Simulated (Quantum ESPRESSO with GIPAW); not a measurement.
# Why F(2) and F(1) differ in the NMR of K₂MgF₄

K₂MgF₄, tetragonal, space group I4/mmm (No. 139). The magnetic shielding tensors come from a GIPAW calculation (PBEsol, Quantum ESPRESSO), after the atoms had been relaxed in the given cell. The method adds up four parts: the currents of the core electrons, of the valence electrons as smooth waves, and two corrections for what these waves miss close to the nucleus, one diamagnetic and one paramagnetic.

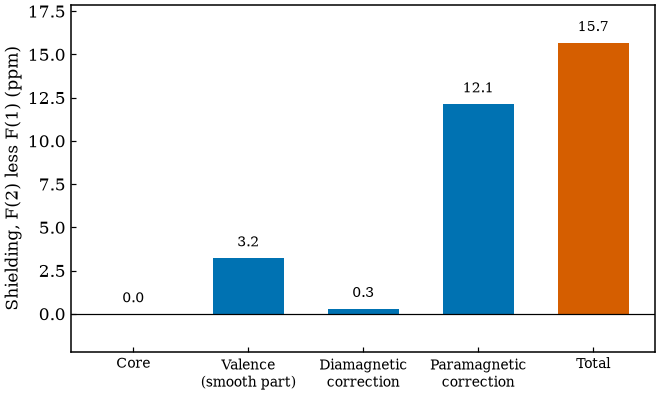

| site | neighbours | core | valence | diamagnetic corr. | paramagnetic corr. | shielding (ppm) |
| --- | --- | --- | --- | --- | --- | --- |
| F(1) | one Mg and five K at 2.01 to 2.80 Å | 305.8 | 91.3 | 43.1 | −136.7 | 303.6 |
| F(2) | two Mg and four K at 1.98 to 2.77 Å | 305.8 | 94.5 | 43.4 | −124.5 | 319.2 |

F(2) is shielded by 15.7 ppm more than F(1). Most of this, 12.1 ppm, comes from the paramagnetic correction. The core, though it shields strongly, is taken from the free atom and drops out of the difference. Paramagnetic currents need empty states that the field can mix in, so they answer to bonding far more than diamagnetic ones do. Whether K₂MgF₄ takes this structure at room conditions isn't tested here.

Measured cost of this study's runs, whether or not they are used above (PBEsol, K2MgF4, 7 atoms, k-mesh 5×5×5, cutoff 65 Ry), all on 4 MPI ranks of Arm Neoverse V2, shared host:

| program | run | wall time |
| --- | --- | --- |
| Quantum ESPRESSO's pw.x | SCF | 53 s |
| Quantum ESPRESSO's gipaw.x | NMR shieldings | 14 min |

Each time is that of one step. Some steps read the files of earlier runs, which need not all be listed here.

[This study's Quantum ESPRESSO runs used a patched development version (8.0dev).]
